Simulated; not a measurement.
## NiHO$_{2}$: single-point calculation

NiHO$_{2}$ (P3m1, 4 atoms in the cell), computed with DFT PBE+U, scalar-relativistic, plane waves, PAW, Ueff = 6.2 eV on Ni d, spin-polarised.

The structure derives from a Materials Project entry. Figures and captions count atoms from 1; the log counts them from 0 in places.

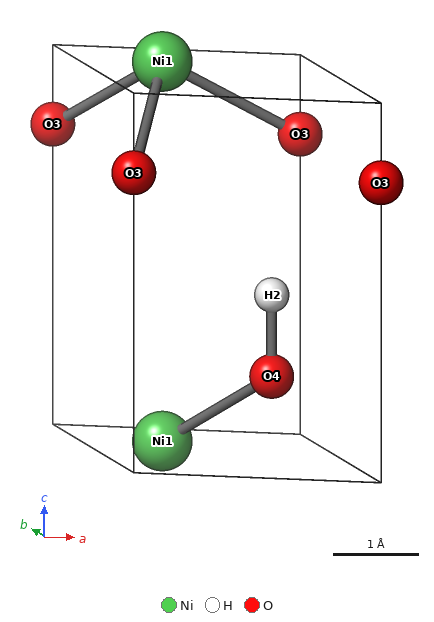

**Figure 1.** The input geometry (ball-and-stick view of the cell of the calculation, seen slightly off an axis; atoms are numbered from 1 in the order of the input). An atom can appear more than once, as a periodic image. Near neighbours in the periodic cell (some may lie outside the picture): Ni has 6 O at 1.99 to 2.00 Å; H has 1 O at 0.98 Å; O has 3 Ni at 1.99 Å; O has 1 H at 0.98 Å and 3 Ni at 2.00 Å.

The input:
```yaml
crystal:
  lattice:
    - [2.9785592401, 0.0, 0.0]
    - [-1.4892796201, 2.5795079686, 0.0]
    - [0.0, 0.0, 4.5792495831]
  atoms:
    - { symbol: Ni, position: [0.33333333, 0.66666667, 0.007101], spin: 2.0 }
    - { symbol: H, position: [0.66666667, 0.33333333, 0.443563] }
    - { symbol: O, position: [0.0, 0.0, 0.790532], spin: -1.0 }
    - { symbol: O, position: [0.66666667, 0.33333333, 0.228834] }
magnetization:
  spin_polarized: true
basis:
  ecutwfc: 500
  fft_grid_basis: typed
kpoints:
  mp_grid: { grid: [12, 12, 6] }
hamiltonian:
  xc: pbe
  hubbard: { sites: [{ species: Ni, l: d, u_eff: 6.2 }] }
  pseudopotentials: { kind: paw }
scf:
  occupations: { method: gaussian, width: 0.05 }
output:
  forces: true
  stress: true
  eigenvalues: true
  bader: true
  write_density: true
  volumetric_format: npy
  populations: true
  elf: true
```

Machine: 2 threads of AMD EPYC (Zen 3), 189 GiB of memory available, shared host.

Launched with:
```bash
dft run input.yaml --threads 2 --pin off --max-ram 4096MiB --backend cpu --events-out ev --progress --plain --runs-dir out
```

What the program printed:
```
Ni: projections on atomic orbitals take those of the free atom [Ne] 3s2 3p6 3d8 4s2, of charge +0.00 (hamiltonian.pseudopotentials.projection_atoms); the dataset's partial waves leave at most 1.6e-6 of an orbital's norm unspanned inside its sphere
H: projections on atomic orbitals take those of the free atom 1s1, of charge +0.00 (hamiltonian.pseudopotentials.projection_atoms); the dataset's partial waves leave at most 1.2e-11 of an orbital's norm unspanned inside its sphere
O: projections on atomic orbitals take those of the free atom [He] 2s2 2p4, of charge +0.00 (hamiltonian.pseudopotentials.projection_atoms); the dataset's partial waves leave at most 1.9e-8 of an orbital's norm unspanned inside its sphere
Engine: dft, x86_64-unknown-linux-gnu
Pseudopotentials: kind: paw
Pseudopotential: Ni, paw, valence charge 18, recommended cutoff 420 eV (normal), Ni.paw
Pseudopotential: H, paw, valence charge 1, recommended cutoff 420 eV (normal), H.paw
Pseudopotential: O, paw, valence charge 6, recommended cutoff 420 eV (normal), O.paw
Functional definition: PBE
  parameter kappa = 0.804
  parameter beta = 0.06672455060314922
  exchange = pbe_x(kappa = kappa, mu = beta*pi^2/3)
  correlation = pbe_c(beta = beta)
Crystal: 4 atoms, lattice volume = 35.183 Å³
Basis set: ecut = 500 eV, 905 PW (Γ), exchange–correlation on 48×48×72 points (8 copies of the dense FFT grid, shifted against one another)
Bands: 21, of which v1, the nominal top of the filled ones, is band 16 counted from 1 (15 counted from 0)
Symmetry: 6 space group operations
Space group: P3m1 (ITA 156), of the structure as read, at distance tolerance 3.3e-5 Å
Magnetic group: BNS 156.49 (UNI 1279), of the structure as read, at distance tolerance 3.3e-5 Å
k-points: 100 of 864 (time reversal used)
Non-local potential: Ni, projectors of the file, l = 0: 3, l = 1: 2, l = 2: 3, l = 3: 1
Non-local potential: H, projectors of the file, l = 0: 2, l = 1: 1
Non-local potential: O, projectors of the file, l = 0: 2, l = 1: 2, l = 2: 1
PAW form: soft (Blöchl's): semilocal exchange-correlation on the pseudo side does not see the compensation charge
PAW one-centre angular grid: Ni, 590 points (default); XC on 64 Gauss nodes
PAW one-centre angular grid: H, 110 points (default); XC on 64 Gauss nodes
PAW one-centre angular grid: O, 110 points (default); XC on 64 Gauss nodes
Initial density: superposition of atomic densities (chi_scale 0.1, normalization cell, long waves kept (reshape's long-wave potential 0.17 eV rms))
Starting moments: Σ|m| = 3 μB on 2 of 4 sites
Initial wavefunctions: pseudopotential atomic-orbital guess
Functional: x = pbe(κ = 0.804, μ = 0.2195149727645171), c = pbe(β = 0.06672455060314922)
SCF iter   1: F=—  HF=-6993.304832 eV  |F-HF|=—  |Δ(HF+E_count)|=         —  Δρ=3.70e-1 (↑1.20e-1 ↓3.70e-1)  dr2=6.63e1  dr2_m=6.95e0  M=-0.956 μB ∫|m|=1.313 μB  β_m=0.30  ethr=3.10e-3  ⟨swp⟩=5.0  Hψ=17820  notcnv=0
preconditioner: auto → none  [metal: Δε(μ)=0.007 eV  Ē_g=16.429 eV  σ=0.050 eV  W_gap=0.08  n_scr=8 (ndim 8)  ℏωp=30.0 eV  f_vac=0.017  D(μ)=1.83/eV (n_scr^D=22)  sad-step TF]
SCF iter   2: F=—  HF=-6985.569799 eV  |F-HF|=—  |Δ(HF+E_count)|=    7.74e0  Δρ=9.80e-2 (↑9.80e-2 ↓6.40e-2)  dr2=4.59e0  dr2_m=8.34e-1  M=1.000 μB ∫|m|=1.359 μB  β_m=0.30  ethr=3.10e-3  ⟨swp⟩=4.1  Hψ=12443  notcnv=0  defer=218
SCF iter   3: F=—  HF=-6985.337285 eV  |F-HF|=—  |Δ(HF+E_count)|=   2.33e-1  Δρ=6.05e-2 (↑4.43e-2 ↓6.05e-2)  dr2=1.64e0  dr2_m=3.14e-1  M=1.000 μB ∫|m|=1.581 μB  β_m=0.30  ethr=3.10e-3  ⟨swp⟩=3.0  Hψ=9655  notcnv=0  defer=200
SCF iter   4: F=—  HF=-6985.577037 eV  |F-HF|=—  |Δ(HF+E_count)|=   2.40e-1  Δρ=3.86e-2 (↑3.86e-2 ↓3.72e-2)  dr2=5.27e-1  dr2_m=1.85e-1  M=1.000 μB ∫|m|=1.490 μB  β_m=0.30  ethr=3.10e-3  ⟨swp⟩=3.3  Hψ=8751  notcnv=0  defer=199
SCF iter   5: F=—  HF=-6985.903295 eV  |F-HF|=—  |Δ(HF+E_count)|=   3.26e-1  Δρ=2.59e-2 (↑1.54e-2 ↓2.59e-2)  dr2=5.89e-2  dr2_m=9.06e-2  M=1.000 μB ∫|m|=1.582 μB  β_m=0.30  ethr=1.70e-3  ⟨swp⟩=3.0  Hψ=8087  notcnv=0  defer=198
SCF iter   6: F=—  HF=-6986.170088 eV  |F-HF|=—  |Δ(HF+E_count)|=   2.67e-1  Δρ=2.00e-2 (↑1.07e-2 ↓2.00e-2)  dr2=6.64e-2  dr2_m=6.22e-2  M=1.000 μB ∫|m|=1.640 μB  β_m=0.30  ethr=1.90e-4  ⟨swp⟩=2.8  Hψ=7825  notcnv=0  defer=198
SCF iter   7: F=—  HF=-6986.289898 eV  |F-HF|=—  |Δ(HF+E_count)|=   1.20e-1  Δρ=1.50e-2 (↑9.75e-3 ↓1.50e-2)  dr2=2.94e-2  dr2_m=4.45e-2  M=1.000 μB ∫|m|=1.681 μB  β_m=0.30  ethr=1.90e-4  ⟨swp⟩=2.9  Hψ=6654  notcnv=0  defer=198
SCF iter   8: F=—  HF=-6986.356209 eV  |F-HF|=—  |Δ(HF+E_count)|=   6.63e-2  Δρ=1.35e-2 (↑1.35e-2 ↓7.45e-3)  dr2=2.12e-2  dr2_m=3.17e-2  M=1.000 μB ∫|m|=1.718 μB  β_m=0.30  ethr=9.47e-5  ⟨swp⟩=2.1  Hψ=6627  notcnv=0  defer=198
SCF iter   9: F=—  HF=-6986.393343 eV  |F-HF|=—  |Δ(HF+E_count)|=   3.71e-2  Δρ=1.02e-2 (↑7.88e-3 ↓1.02e-2)  dr2=2.89e-3  dr2_m=2.63e-2  M=1.000 μB ∫|m|=1.761 μB  β_m=0.30  ethr=6.83e-5  ⟨swp⟩=2.0  Hψ=5680  notcnv=0  defer=199
Mixer restart at iter 9: flushing history
spin-set hold released at iteration 9 (site moments contracting): the magnetisation degrees of freedom join the quasi-Newton model from the next iteration; the mixer history was flushed
SCF iter  10: F=—  HF=-6986.419511 eV  |F-HF|=—  |Δ(HF+E_count)|=   2.62e-2  Δρ=7.93e-3 (↑7.92e-3 ↓7.93e-3)  dr2=3.04e-4  dr2_m=2.01e-2  M=1.000 μB ∫|m|=1.793 μB  β_m=0.62  ethr=9.32e-6  ⟨swp⟩=2.0  Hψ=6195  notcnv=0  defer=199
SCF iter  11: F=—  HF=-6986.486091 eV  |F-HF|=—  |Δ(HF+E_count)|=   6.66e-2  Δρ=1.39e-2 (↑8.50e-3 ↓1.39e-2)  dr2=1.37e-1  dr2_m=3.97e-3  M=1.000 μB ∫|m|=1.904 μB  β_m=0.25  ethr=9.82e-7  ⟨swp⟩=3.1  Hψ=10131  notcnv=0  defer=199  recentre
SCF iter  12: F=—  HF=-6986.457644 eV  |F-HF|=—  |Δ(HF+E_count)|=   2.84e-2  Δρ=5.43e-3 (↑5.43e-3 ↓4.30e-3)  dr2=3.04e-3  dr2_m=7.11e-3  M=1.000 μB ∫|m|=1.878 μB  β_m=0.43  ethr=9.82e-7  ⟨swp⟩=3.1  Hψ=11194  notcnv=0  defer=199
SCF iter  13: F=—  HF=-6986.467140 eV  |F-HF|=—  |Δ(HF+E_count)|=   9.50e-3  Δρ=3.20e-3 (↑3.20e-3 ↓2.18e-3)  dr2=8.86e-3  dr2_m=5.85e-4  M=1.000 μB ∫|m|=1.949 μB  β_m=0.36  ethr=9.82e-7  ⟨swp⟩=2.7  Hψ=9502  notcnv=0  defer=199
SCF iter  14: F=—  HF=-6986.466556 eV  |F-HF|=—  |Δ(HF+E_count)|=   5.84e-4  Δρ=8.09e-4 (↑8.09e-4 ↓4.28e-4)  dr2=1.40e-4  dr2_m=1.11e-4  M=1.000 μB ∫|m|=1.955 μB  β_m=0.49  ethr=9.82e-7  ⟨swp⟩=2.3  Hψ=8113  notcnv=0  defer=199
SCF iter  15: F=—  HF=-6986.466576 eV  |F-HF|=—  |Δ(HF+E_count)|=   2.02e-5  Δρ=2.86e-4 (↑2.86e-4 ↓2.00e-4)  dr2=1.19e-5  dr2_m=1.66e-5  M=1.000 μB ∫|m|=1.957 μB  β_m=0.73  ethr=4.53e-7  ⟨swp⟩=1.5  Hψ=4607  notcnv=0  defer=199
SCF iter  16: F=—  HF=-6986.466587 eV  |F-HF|=—  |Δ(HF+E_count)|=   1.09e-5  Δρ=8.57e-5 (↑8.57e-5 ↓6.92e-5)  dr2=2.56e-6  dr2_m=1.37e-6  M=1.000 μB ∫|m|=1.959 μB  β_m=0.76  ethr=3.83e-8  ⟨swp⟩=2.0  Hψ=6112  notcnv=0  defer=199
SCF iter  17: F=—  HF=-6986.466588 eV  |F-HF|=—  |Δ(HF+E_count)|=   7.38e-7  Δρ=3.60e-5 (↑2.97e-5 ↓3.60e-5)  dr2=5.64e-7  dr2_m=1.71e-7  M=1.000 μB ∫|m|=1.959 μB  β_m=0.84  ethr=8.26e-9  ⟨swp⟩=2.0  Hψ=6175  notcnv=0  defer=199
SCF iter  18: F=—  HF=-6986.466588 eV  |F-HF|=—  |Δ(HF+E_count)|=   3.80e-7  Δρ=2.30e-5 (↑1.87e-5 ↓2.30e-5)  dr2=1.98e-7  dr2_m=5.86e-8  M=1.000 μB ∫|m|=1.959 μB  β_m=0.89  ethr=1.82e-9  ⟨swp⟩=2.0  Hψ=6557  notcnv=0  defer=199
SCF iter  19: F=—  HF=-6986.466588 eV  |F-HF|=—  |Δ(HF+E_count)|=   2.63e-7  Δρ=2.88e-5 (↑1.95e-5 ↓2.88e-5)  dr2=6.66e-7  dr2_m=1.91e-8  M=1.000 μB ∫|m|=1.959 μB  β_m=0.72  ethr=3.23e-10  ⟨swp⟩=9.8  Hψ=21641  notcnv=0
SCF iter  20: F=—  HF=-6986.466588 eV  |F-HF|=—  |Δ(HF+E_count)|=   1.30e-8  Δρ=2.93e-5 (↑2.93e-5 ↓2.14e-5)  dr2=6.38e-7  dr2_m=2.87e-8  M=1.000 μB ∫|m|=1.959 μB  β_m=0.54  ethr=6.39e-10  ⟨swp⟩=2.1  Hψ=6793  notcnv=0
SCF iter  21: F=-6986.466588 eV  HF=-6986.466588 eV  |F-HF|=1.87e-8  |Δ(HF+E_count)|=   7.16e-8  Δρ=6.72e-6 (↑6.08e-6 ↓6.72e-6)  dr2=2.74e-8  dr2_m=6.10e-9  M=1.000 μB ∫|m|=1.959 μB  ethr=3.23e-10  ⟨swp⟩=3.8  Hψ=17521  notcnv=0
SCF 1 converged in 21 iterations: F = -6986.466588 eV  dr2 = 2.74e-8
  greatest PAW one-centre occupation: 1.001 electrons in one spin orbital (limit 2), on the Ni atom at site 0 (counted from 0), in its partial waves of l = 1
```

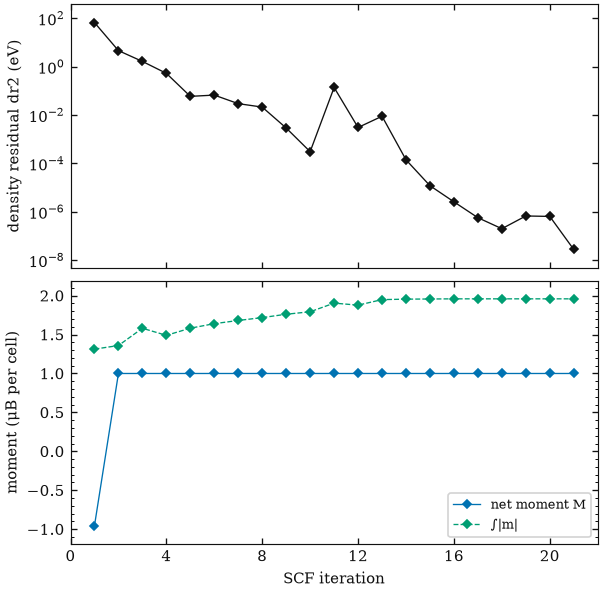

**Figure 2.** Convergence of the self-consistent field: density residual dr2 and magnetic moment against the SCF iteration. The residual falls unevenly and jumps up by a factor of two or more 3 times on the way down. The net moment goes from −1.0 to 1.0 μB per cell.

```
SCF converged after 21 iterations
Magnetization: 1.0000 μB (16.0000 up, 15.0000 down)
Absolute magnetization: 1.9593 μB (∫|ρ↑−ρ↓|, with the PAW one-centre terms)
Spin contamination: 0.4034 ħ² per cell (⟨S²⟩ above its minimum at these occupations)
Per-site moments (μB) at R_I (Å): [(1.3957421107173846, 0.8188709151811779), (0.00306767964279019, 0.4056102945384105), (-0.37142527199239705, 0.8188709151811779), (-0.01576243858275082, 0.4056102945384105)]
Free energy (F): -6986.466588 eV
Harris-Foulkes:  -6986.466588 eV  (|F-HF|=1.87e-8)
Internal energy: -6986.465496 eV  (E = F + TS)
E sigma→0 (E₀):  -6986.466042 eV
Entropy (-TS):   -0.001092 eV (-0.273 meV/atom)
Fermi energy:    6.926389 eV
--- Per-component energies (eV) ---
  E_band       = -520.556594
  E_kinetic    = 635.506896
  E_local      = -5806.873911  (includes V_loc(G=0)·N_el)
  E_nonlocal   = 734.910551
  E_hartree    = 2416.540979
  E_xc         = -237.840460
  E_vxc        = -304.564736  (∫ρ·V_xc dr)
  E_hubbard    = 1.530917  (on-site DFT+U / exact-exchange correction)
  E_vhub       = -22.355414  (the Hubbard potential's part of the band-sum identity)
  E_paw        = -1943.330582  (= ΣΔE_a)
  E_vpaw       = -590.272625  (= ΣTr[D̂ρ^β])
  E_aug_tail   = 0.002013  (compensation charges beyond the density's cutoff)
  E_ewald      = -2786.911898
  E_smearing   = -0.001092  (= −TS)
  E_closure    = -0.000000  (closes the sum)
  Σ components = -6986.466588   (vs F -6986.466588, Δ=0.00e0)
--- Forces (eV/Å), atoms counted from 1 ---
  atom   1  Ni     0.00000000     0.00000000     0.02856885
  atom   2  H      0.00000000    -0.00000000    -0.04235151
  atom   3  O     -0.00000000    -0.00000000    -0.16193957
  atom   4  O      0.00000000     0.00000000     0.17568929
  max |Σ_I F_I| component: 3.30e-5 eV/Å
--- Stress (GPa, compression-positive) ---
        3.602945       0.000000       0.000000
        0.000000       3.602945       0.000000
        0.000000       0.000000       2.096743
  P = ⅓ Tr σ = 3.1009 GPa (31.009 kbar)
--- Band table (eV; the first three rows and the last of 200) ---
  k-point 0 ↑: bands = ["-97.2180", "-57.6206", "-57.6206", "-57.4565", "-12.6968", "-9.8848", "-1.2605", "0.2665", "0.2665", "2.0925", "2.0925", "2.6427", "5.7932", "5.7932", "6.0929", "7.5812", "7.5812", "11.7538", "15.7345", "19.3800", "24.3246"]
  k-point 1 ↑: bands = ["-97.2180", "-57.6206", "-57.6206", "-57.4565", "-12.6607", "-9.9610", "-1.0871", "0.2688", "0.2688", "2.0915", "2.0915", "2.5463", "5.7715", "5.7715", "5.8671", "7.6059", "7.6059", "12.2022", "15.7380", "19.0441", "24.2960"]
  k-point 2 ↑: bands = ["-97.2180", "-57.6206", "-57.6206", "-57.4565", "-12.5832", "-10.1161", "-0.6966", "0.2736", "0.2736", "2.0895", "2.0895", "2.2966", "5.4786", "5.7297", "5.7297", "7.6537", "7.6537", "13.2577", "15.5026", "18.4855", "24.2539"]
  k-point 99 ↓: bands = ["-95.3572", "-55.7927", "-55.7925", "-55.7005", "-11.9139", "-10.0071", "-0.3049", "1.2367", "2.3176", "2.6152", "3.3006", "3.7798", "4.3098", "4.4990", "5.3558", "10.5539", "10.6130", "16.5962", "18.0861", "19.0997", "20.3564"]
Occupation matrices written to [file]
--- Löwdin populations: 4 sites ---
  site symbol       q [e]    m [muB]
     0     Ni     16.7321     1.4272
     1      H      0.6041     0.0114
     2      O      6.7542    -0.4138
     3      O      6.7562    -0.0375
  spilling = 0.004949 (of n_electrons = 31.000000)
--- Bader charges: 4 sites ---
  site symbol  charge [e]  shift [e]    m [muB]
     0     Ni      1.3551     0.0087     1.4460
     1      H      0.6033     0.0016     0.0080
     2      O     -0.8798     0.0045    -0.4041
     3      O     -1.0786     0.0026    -0.0499
  estimated error of the sums over rays = 2.5e-4 e
```

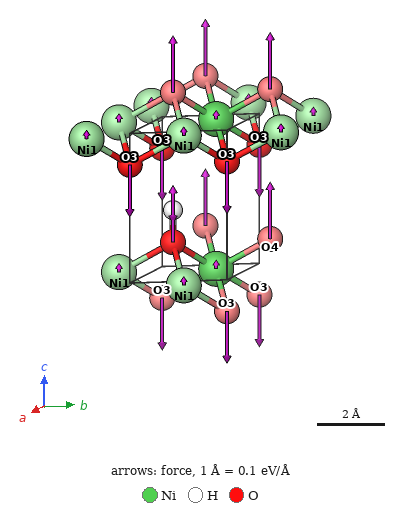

**Figure 3.** Forces on the atoms as pink arrows (ball-and-stick view of the cell of the calculation, seen slightly off an axis; neighbours outside the cell are drawn fainter; atoms are numbered from 1 in the order of the input). The largest act on O4 (0.18 eV/Å); O3 (0.16 eV/Å). The geometry is not a stationary point of this energy.

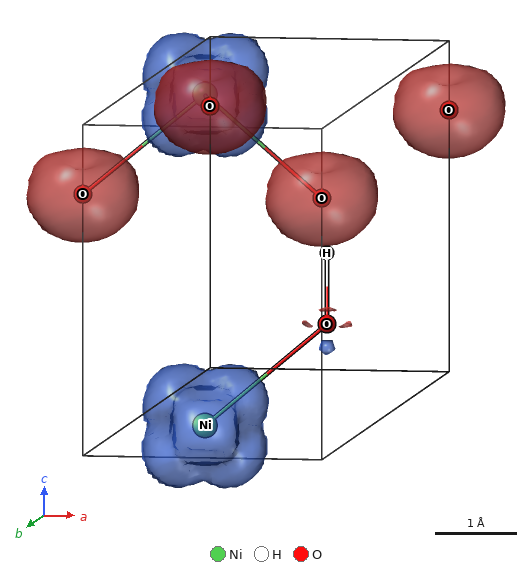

**Figure 4.** Isosurfaces of the spin density at +0.1 (blue) and −0.1 e/Å³ (red), seen at an oblique angle. Sticks mark near contacts. The outline is the cell set on symmetry axes of the magnetic structure. The spin density sits on Ni: +1.4 μB; O: −0.4 μB in one cell of 4 atoms: ferrimagnetic. The cell of the calculation (4 atoms) carries 1.0 μB net. Core electrons are frozen (PAW), so the fields are smoothed inside the atomic spheres.

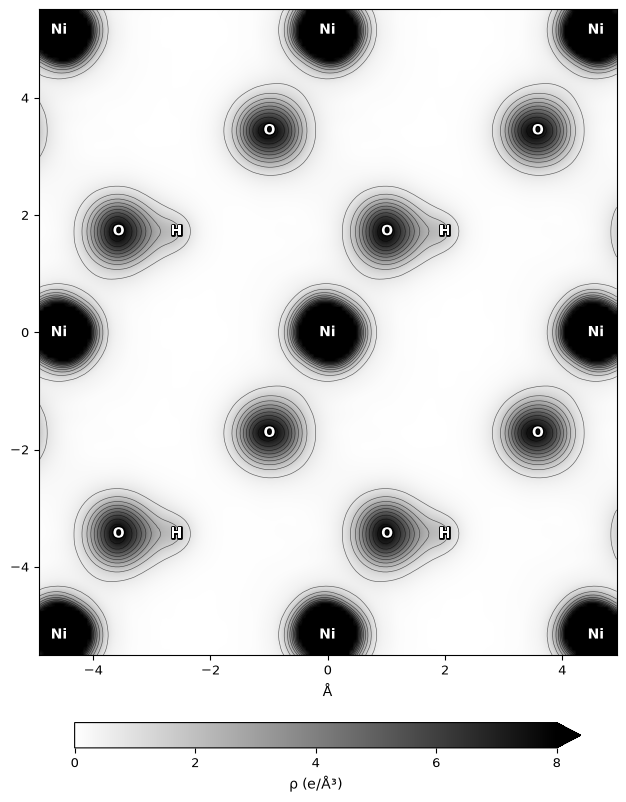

**Figure 5.** Valence charge density (pseudo) on the (110) plane of the conventional cell of the magnetic structure. O–H (0.98 Å): ρ at the midpoint is about 3.7 e/Å³. Ni–O (1.99 Å): the density is about 0.57 e/Å³ at the midpoint. Away from the nuclei the density in this plane falls to 0.01 e/Å³ at its lowest.

Key numbers:

- outcome: converged
- space group (tolerance 0.01 Å): P3m1 (156)
- electrons treated: 31
- free energy: −6986.4666 eV
- Fermi energy: 6.926 eV
- gap on the k-point mesh: none (metallic)
- net moment of the cell: 1.00 μB
- integrated absolute moment: 1.96 μB
- pressure: 3.10 GPa
- largest force (length of the vector): 0.176 eV/Å
- wall time: 2 min (CPU time 3.3 min)
- peak memory: 0.57 GiB
